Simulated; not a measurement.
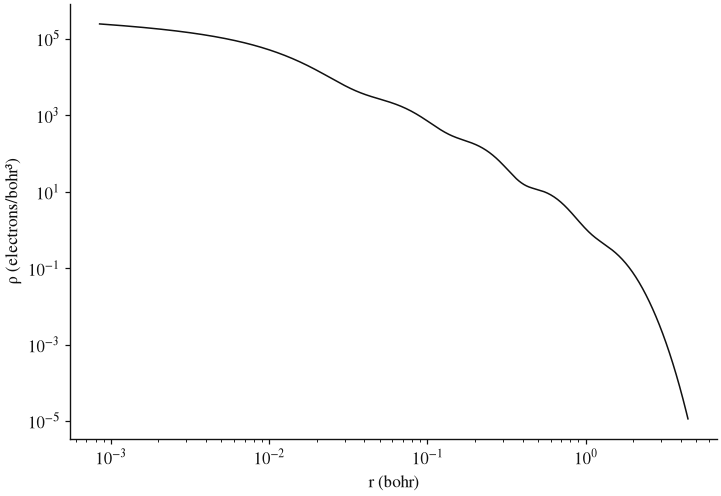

System: Pr⁴⁺ (Z = 59, 55 electrons), configuration [Xe] 4f1 (high spin). Method: scalar-relativistic Kohn-Sham, MS2 meta-GGA, spin-polarised, spherical densities, finite nucleus; computed with the in-house radial solver.

The plot shows the electron density ρ(r) on a logarithmic scale.

Read the plot.

The density falls from 250000 electrons/bohr³ at the inner end (r = 0.00085 bohr) to 0.001 at r = 3.25 bohr, a common measure of the size of an atom or ion. The steps in the slope mark the shells; the radial density has its minima at 0.032, 0.14 and 0.42 bohr.

The run behind this needed 0.32 s (wall time) on one thread of Intel Xeon Platinum 8259CL. The host was shared with other jobs.
